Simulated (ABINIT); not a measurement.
## Ir2P: positron calculation (part 1 of 2)

Ir2P (Fm-3m, 3 atoms in the cell), computed with Kohn-Sham DFT of a periodic cell, LDA, JTH PAW LDA v2.0, no spin polarisation (ABINIT 10.8.3).

The structure derives from an entry of the Crystallography Open Database. The geometry was changed: volume scaled by 0.92.

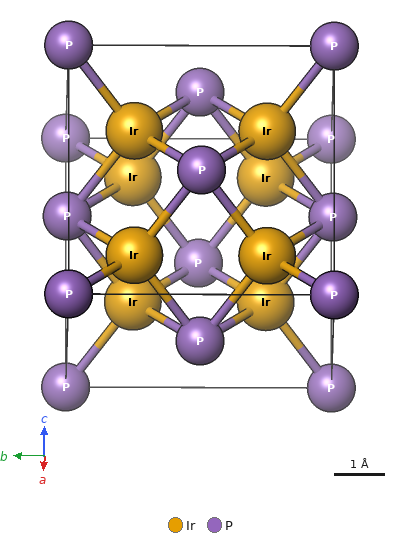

**Figure 1.** The structure (ball-and-stick view of the cell 4 times as large as that of the calculation, set on its symmetry axes, seen at an oblique angle). An atom can appear more than once, as a periodic image. Near neighbours in the periodic cell (some may lie outside the picture): Ir has 4 P at 2.33 Å; P has 8 Ir at 2.33 Å.

Key numbers

| quantity | value |
| --- | --- |
| outcome | converged |
| space group (tolerance 0.01 Å) | Fm-3m (225) |
| electrons treated | 35 |
| free energy | −4393.4950 eV |
| positron lifetime (one of the program's estimates) | 140.2 ps |
| Fermi energy | 15.355 eV |
| gap on the k-point mesh | none (metallic) |
| pressure | 25.16 GPa |
| largest force (length of the vector) | under 0.001 eV/Å |
| hardware | 1 thread of Intel Xeon (Granite Rapids), 32 GiB of memory available, shared host |
| wall time | 7.6 s |
| peak memory | 0.09 GiB |

Remarks

Points of doubt noted for this run: cutoff too low for stress; PAW basis incomplete for positron. Spin–orbit coupling is left out, which matters for Ir. The cell is under a pressure of 25 GPa at this level, so it is not at its equilibrium volume.

The input
```
# Datasets
ndtset 2

# Pseudopotentials
pp_dirpath "./"
pseudos "Ir.LDA_PW-JTH.xml, P.LDA_PW-JTH.xml"

# Structure
structure "poscar:POSCAR"
natom 3
chkprim 0
chksymtnons 0
tolsym 1.0e-6

# Plane-wave basis
ecut 15.0
pawecutdg 30.0

# Exchange and correlation
ixc 7

# SCF cycle
nstep 80

# Output
iomode 3
prteig 0
prtebands 0
prtwf 0

# Dataset 1: electrons
kptopt1 1
ngkpt1 6 6 6
nshiftk1 1
shiftk1 0.0 0.0 0.0
nband1 22
occopt1 3
tsmear1 0.00183747
tolvrs1 1.0e-10
prtden1 1

# Dataset 2: positron in the electrons' density
positron2 1
ixcpositron2 1
getden2 1
kptopt2 0
nkpt2 1
kpt2 0.0 0.0 0.0
nband2 1
occopt2 2
occ2 1.0
posocc2 1.0
toldfe2 1.0e-7
nline2 10
nnsclo2 2
optforces2 0
optstress2 0
prtden2 0
```

File POSCAR
```
PIr2
1.0
    0.0000000000      2.6916395766      2.6916395766
    2.6916395766      0.0000000000      2.6916395766
    2.6916395766      2.6916395766      0.0000000000
Ir P
2 1
Direct
    0.7500000000      0.7500000000      0.7500000000  Ir
    0.2500000000      0.2500000000      0.2500000000  Ir
    0.0000000000      0.0000000000      0.0000000000  P
```

Run as:
```bash
abinit run.abi > log 2>&1
```

The program's output
```
.Version 10.8.3 of ABINIT
 DATASET    1 : space group Fm -3 m (#225); Bravais cF (face-center cubic)
================================================================================
 Values of the parameters that define the memory need for DATASET  1.
     intxc =       0    ionmov =       0      iscf =      17    lmnmax =      18
     lnmax =       6     mgfft =      27  mpssoang =       3    mqgrid =    3001
     natom =       3  nloc_mem =       2    nspden =       1   nspinor =       1
    nsppol =       1      nsym =      48    n1xccc =       1    ntypat =       2
    occopt =       3   xclevel =       1
       mpw =         745          nfft =       19683          nkpt =          16
 PAW method is used; the additional fine FFT grid is defined by:
   mgfftf=        36    nfftf =     46656
================================================================================
================================================================================

 DATASET    2 : space group Fm -3 m (#225); Bravais cF (face-center cubic)
================================================================================
 Values of the parameters that define the memory need for DATASET  2.
     intxc =       0    ionmov =       0      iscf =      17    lmnmax =      18
     lnmax =       6     mgfft =      27  mpssoang =       3    mqgrid =    3001
     natom =       3  nloc_mem =       2    nspden =       1   nspinor =       1
    nsppol =       1      nsym =      48    n1xccc =       1    ntypat =       2
    occopt =       2   xclevel =       1
       mpw =         363          nfft =       19683          nkpt =           1
 PAW method is used; the additional fine FFT grid is defined by:
   mgfftf=        36    nfftf =     46656
================================================================================
================================================================================

--------------------------------------------------------------------------------
------------- Echo of variables that govern the present computation ------------
--------------------------------------------------------------------------------
 -outvars: echo values of preprocessed input variables --------
            acell      1.0000000000E+00  1.0000000000E+00  1.0000000000E+00 Bohr
              amu      1.92220000E+02  3.09737620E+01
          chkprim           0
      chksymtnons           0
             ecut      1.50000000E+01 Hartree
           getden1          0
           getden2          1
              ixc           7
           jdtset        1    2
           kptopt1          1
           kptopt2          0
         kptrlatt        6    0    0      0    6    0      0    0    6
          kptrlen1     4.31600581E+01
          kptrlen2     3.00000000E+01
            natom           3
            nband1         22
            nband2          1
           ndtset           2
            ngfft          27      27      27
          ngfftdg          36      36      36
             nkpt1         16
             nkpt2          1
            nline1          4
            nline2         10
           nnsclo1          0
           nnsclo2          2
            nstep          80
             nsym          48
           ntypat           2
           occopt1          3
           occopt2          2
        optforces1          2
        optforces2          0
        optstress1          1
        optstress2          0
        pawecutdg      3.00000000E+01 Hartree
         positron1          0
         positron2          1
           prtden1          1
           prtden2          0
        prtebands           0
           prteig           0
            prtwf           0
            rprim      0.0000000000E+00  5.0864616294E+00  5.0864616294E+00
                       5.0864616294E+00  0.0000000000E+00  5.0864616294E+00
                       5.0864616294E+00  5.0864616294E+00  0.0000000000E+00
           shiftk1     0.00000000E+00  0.00000000E+00  0.00000000E+00
           shiftk2     5.00000000E-01  5.00000000E-01  5.00000000E-01
          spgroup         225
           toldfe1     0.00000000E+00 Hartree
           toldfe2     1.00000000E-07 Hartree
           tolsym      1.00000000E-06
           tolvrs1     1.00000000E-10
           tolvrs2     0.00000000E+00
           tsmear1     1.83747000E-03 Hartree
           tsmear2     1.00000000E-02 Hartree
            typat      1  1  2
           useylm           1
           xangst      4.0374593649E+00  4.0374593649E+00  4.0374593649E+00
                       1.3458197883E+00  1.3458197883E+00  1.3458197883E+00
                       0.0000000000E+00  0.0000000000E+00  0.0000000000E+00
            xcart      7.6296924441E+00  7.6296924441E+00  7.6296924441E+00
                       2.5432308147E+00  2.5432308147E+00  2.5432308147E+00
                       0.0000000000E+00  0.0000000000E+00  0.0000000000E+00
             xred      7.5000000000E-01  7.5000000000E-01  7.5000000000E-01
                       2.5000000000E-01  2.5000000000E-01  2.5000000000E-01
                       0.0000000000E+00  0.0000000000E+00  0.0000000000E+00
            znucl       77.00000   15.00000

================================================================================

 chkinp: Checking input parameters for consistency, jdtset=   1.

 chkinp: Checking input parameters for consistency, jdtset=   2.

================================================================================
== DATASET  1 ==================================================================

--- !DatasetInfo
iteration_state: {dtset: 1, }
dimensions: {natom: 3, nkpt: 16, mband: 22, nsppol: 1, nspinor: 1, nspden: 1, mpw: 745, }
cutoff_energies: {ecut:  15.0, pawecutdg:  30.0, }
electrons: {nelect:   3.50000000E+01, charge:   0.00000000E+00, occopt:   3.00000000E+00, tsmear:   1.83747000E-03, }
meta: {optdriver: 0, ionmov: 0, optcell: 0, iscf: 17, paral_kgb: 0, }
...

 Exchange-correlation functional for the present dataset will be:
  LDA: Perdew-Wang 92 LSD fit to Ceperley-Alder data - ixc=7
  J.P.Perdew and Y.Wang, PRB 45, 13244 (1992)

 Real(R)+Recip(G) space primitive vectors, cartesian coordinates (Bohr,Bohr^-1):
 R(1)=  0.0000000  5.0864616  5.0864616  G(1)= -0.0983002  0.0983002  0.0983002
 R(2)=  5.0864616  0.0000000  5.0864616  G(2)=  0.0983002 -0.0983002  0.0983002
 R(3)=  5.0864616  5.0864616  0.0000000  G(3)=  0.0983002  0.0983002 -0.0983002
 Unit cell volume ucvol=  2.6319481E+02 bohr^3
 Angles (23,13,12)=  6.00000000E+01  6.00000000E+01  6.00000000E+01 degrees

 Coarse grid specifications (used for wave-functions):

 getcut: wavevector=  0.0000  0.0000  0.0000  ngfft=  27  27  27
         ecut(hartree)=     15.000   => boxcut(ratio)=   2.07622

 Fine grid specifications (used for densities):

 getcut: wavevector=  0.0000  0.0000  0.0000  ngfft=  36  36  36
         ecut(hartree)=     30.000   => boxcut(ratio)=   2.02977

--- Pseudopotential description ------------------------------------------------
- pspini: atom type   1  psp file is ./Ir.LDA_PW-JTH.xml
 Pseudopotential format is: paw10
 basis_size (lnmax)=  6 (lmn_size= 18), orbitals=   0   0   1   1   2   2
 Spheres core radius: rc_sph= 2.51065676
 Shapefunction is SIN type: shapef(r)=[sin(pi*r/rshp)/(pi*r/rshp)]**2
 Radius for shape functions =  2.20407242
 Compensation charge density is not taken into account in XC energy/potential

- pspini: atom type   2  psp file is ./P.LDA_PW-JTH.xml
 Pseudopotential format is: paw10
 basis_size (lnmax)=  4 (lmn_size=  8), orbitals=   0   0   1   1
 Spheres core radius: rc_sph= 1.60765221
 Shapefunction is SIN type: shapef(r)=[sin(pi*r/rshp)/(pi*r/rshp)]**2
 Radius for shape functions =  1.60765221
 Compensation charge density is not taken into account in XC energy/potential

   2.39104315E+03                                ecore*ucvol(ha*bohr**3)
--------------------------------------------------------------------------------

================================================================================

--- !BeginCycle
iteration_state: {dtset: 1, }
solver: {iscf: 17, nstep: 80, nline: 4, wfoptalg: 10, }
tolerances: {tolvrs: 1.00E-10, }
...

     iter   Etot(hartree)      deltaE(h)  residm     nres2
 ETOT  1  -159.99155101467    -1.600E+02 8.058E-01 7.334E+00
 ETOT  2  -161.45797810115    -1.466E+00 5.207E-02 9.175E-01
 ETOT  3  -161.45779260517     1.855E-04 1.349E-02 1.328E-01
 ETOT  4  -161.45806012443    -2.675E-04 4.838E-03 3.515E-02
 ETOT  5  -161.45794078333     1.193E-04 3.925E-03 2.393E-03
 ETOT  6  -161.45796038256    -1.960E-05 2.679E-03 1.474E-04
 ETOT  7  -161.45796379844    -3.416E-06 3.315E-03 1.542E-04
 ETOT  8  -161.45796327872     5.197E-07 5.948E-03 2.128E-06
 ETOT  9  -161.45796335189    -7.317E-08 2.937E-03 7.047E-07
 ETOT 10  -161.45796335484    -2.952E-09 3.888E-03 1.771E-08
 ETOT 11  -161.45796335561    -7.688E-10 1.176E-03 2.132E-09
 ETOT 12  -161.45796335567    -6.321E-11 1.473E-03 6.066E-10
 ETOT 13  -161.45796335568    -5.969E-12 8.526E-04 3.983E-11

 At SCF step   13       nres2   =  3.98E-11 < tolvrs=  1.00E-10 =>converged.

 Cartesian components of stress tensor (hartree/bohr^3)
  sigma(1 1)= -8.55188443E-04  sigma(3 2)=  0.00000000E+00
  sigma(2 2)= -8.55188443E-04  sigma(3 1)=  0.00000000E+00
  sigma(3 3)= -8.55188443E-04  sigma(2 1)=  0.00000000E+00

--- !ResultsGS
iteration_state: {dtset: 1, }
comment   : Summary of ground state results
lattice_vectors:
- [  0.0000000,   5.0864616,   5.0864616, ]
- [  5.0864616,   0.0000000,   5.0864616, ]
- [  5.0864616,   5.0864616,   0.0000000, ]
lattice_lengths: [   7.19334,    7.19334,    7.19334, ]
lattice_angles: [ 60.000,  60.000,  60.000, ] # degrees, (23, 13, 12)
lattice_volume:   2.6319481E+02
convergence: {deltae: -5.969E-12, res2:  3.983E-11, residm:  8.526E-04, diffor: null, }
etotal    :  -1.61457963E+02
entropy   :   0.00000000E+00
fermie    :   5.64294891E-01
cartesian_stress_tensor: # hartree/bohr^3
- [ -8.55188443E-04,   0.00000000E+00,   0.00000000E+00, ]
- [  0.00000000E+00,  -8.55188443E-04,   0.00000000E+00, ]
- [  0.00000000E+00,   0.00000000E+00,  -8.55188443E-04, ]
pressure_GPa:   2.5161E+01
xred      :
- [  7.5000E-01,   7.5000E-01,   7.5000E-01, Ir]
- [  2.5000E-01,   2.5000E-01,   2.5000E-01, Ir]
- [  0.0000E+00,   0.0000E+00,   0.0000E+00,  P]
cartesian_forces: # hartree/bohr
- [  6.89290262E-31,  -1.37858052E-31,  -4.13574157E-31, ]
- [ -5.51432209E-31,   2.75716105E-31,   0.00000000E+00, ]
- [ -1.37858052E-31,  -1.37858052E-31,   4.13574157E-31, ]
force_length_stats: {min:   4.57223434E-31, max:   8.15579236E-31, mean:   6.29774208E-31, }
...

 Integrated electronic density in atomic spheres:
 ------------------------------------------------
 Atom  Sphere_radius  Integrated_density
    1        2.51066         14.05410972
    2        2.51066         14.05410972
    3        1.60765          1.61878203

================================================================================

 ----iterations are completed or convergence reached----

 Mean square residual over all n,k,spin=   74.656E-07; max=  85.257E-05
 reduced coordinates (array xred) for    3 atoms
       0.750000000000      0.750000000000      0.750000000000
       0.250000000000      0.250000000000      0.250000000000
       0.000000000000      0.000000000000      0.000000000000
 rms dE/dt=  2.4291E-30; max dE/dt=  4.2073E-30; dE/dt below (all hartree)
    1       0.000000000000      0.000000000000     -0.000000000000
    2       0.000000000000      0.000000000000      0.000000000000
    3       0.000000000000      0.000000000000      0.000000000000
```
